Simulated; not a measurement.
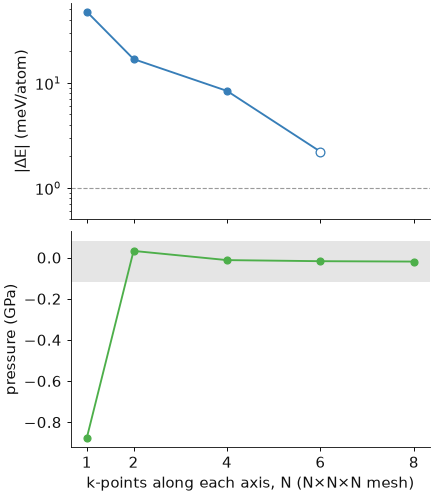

Convergence test: the k-point mesh is varied and all else is held.
The run: KRb3 (Pm-3m, 4 atoms in the cell), by the program, DFT r2SCAN, scalar-relativistic, plane waves, PAW; cutoff 500 eV, Gaussian smearing of 0.1 eV.
ΔE is the free energy less its value at the densest setting, 8×8×8.
Dashed lines or grey bands mark the tolerance: 1 meV/atom and 0.1 GPa.
On logarithmic panels, open markers lie below the reference value and filled ones above.

**From which setting is the free energy converged to 1 meV/atom?**

The free energy at the last setting but one, 6×6×6, is still more than 1 meV/atom from the densest setting's value, so the scan doesn't show it converged. It is off by 48 meV/atom at 1×1×1, 8.4 meV/atom at 4×4×4 and 2.2 meV/atom at 6×6×6 (on both sides of it). The system is metallic at this level, and the Fermi surface makes the k-point sum converge slowly and unevenly.

**How does the pressure behave (tolerance 0.1 GPa)?**

The pressure is within 0.1 GPa of the densest setting's value from 2×2×2 on. It is −0.87 GPa at 1×1×1 and −0.02 GPa at 8×8×8.

Run times: 5 timed runs behind this (r2SCAN single point; inputs of 4 atoms) needed 7.7 to 21 s of wall time each (median 9.7 s), on 2 threads (processor not recorded). The program was a development build.
